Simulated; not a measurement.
# S vacancy in Al₂ZnS₄: how the atoms around it move

An S vacancy in Al₂ZnS₄, a crystal with space group Fd3̄m: charge state −1, in a supercell of 55 atoms whose total spin moment was set to 1 μB. The atoms were relaxed with PBEsol.

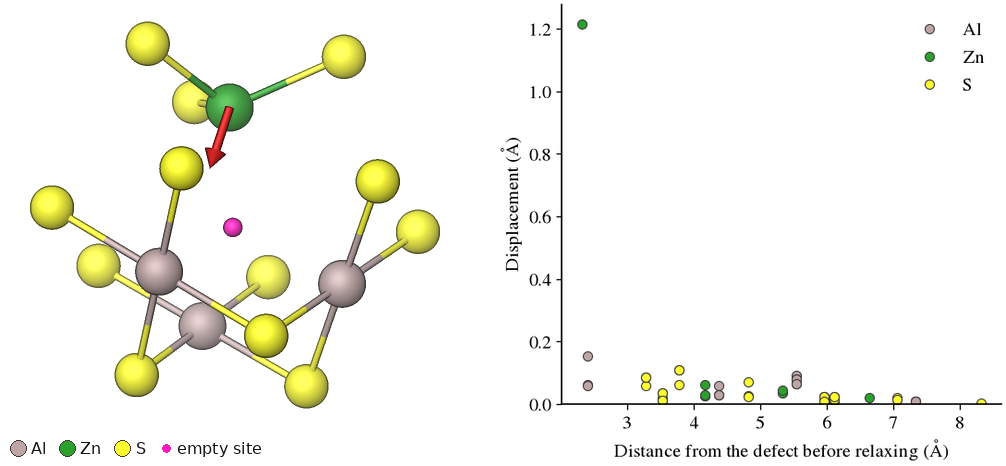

Left: the surroundings of the defect before relaxing, with arrows that show the displacements. Right: how far each atom moves.

The nearest neighbours of the empty site are one Zn and three Al. Some of them move toward it and others away: Zn from 2.32 Å to 1.24 Å; Al from 2.41 Å to 2.45–2.56 Å. The largest displacement is 1.22 Å; beyond 5.0 Å, half the shortest distance between a defect and its periodic image, no atom moves by more than 0.10 Å.

Measured cost: 3.3 min on 4 threads of Arm Neoverse V1, shared host (relaxation of atoms, PBEsol, spin-polarised, Al16Zn8S31, 55 atoms, charge -1, k-mesh 1×1×1, cutoff 420 eV).
